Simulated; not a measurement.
# Structure of CdMoO₄

CdMoO₄ (space group I4₁/a, No. 88), a = 5.149 Å and c = 11.096 Å. Cell and atoms were relaxed with PBEsol.

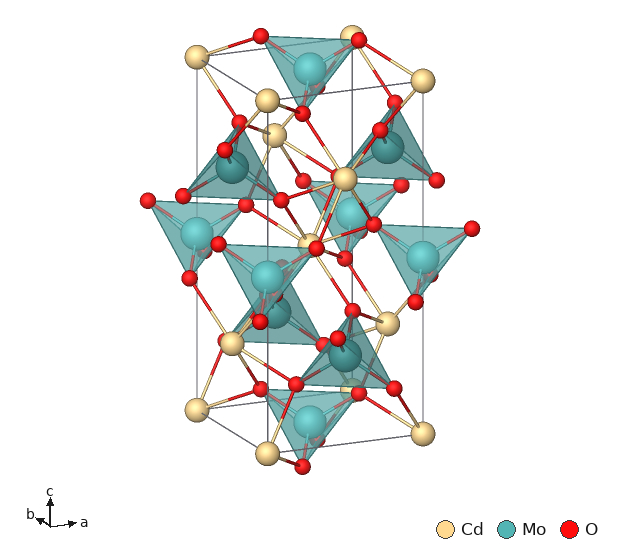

The Mo atoms sit inside the shaded polyhedra. Thin lines mark the conventional cell. Atoms beyond the cell are drawn where they complete the neighbours of those inside.

Each Cd has eight O neighbours, 2.38–2.40 Å away. Around each Mo lie four O, at the corners of a tetrahedron, 1.78 Å away. No two MoO₄ tetrahedra have an atom in common. Each O is bound to two Cd and one Mo. Taken together, the bonds run through the whole crystal in three dimensions.

With 4 formula units in a cell of 294.1 Å³ the density is 6.15 g/cm³.

Cost of the run (cell relaxation, PBEsol, CdMoO4, 12 atoms, k-mesh 7×7×7, cutoff 420 eV): 1.9 min of wall time on 1 thread of Intel Xeon Platinum 8488C (Sapphire Rapids), shared host.
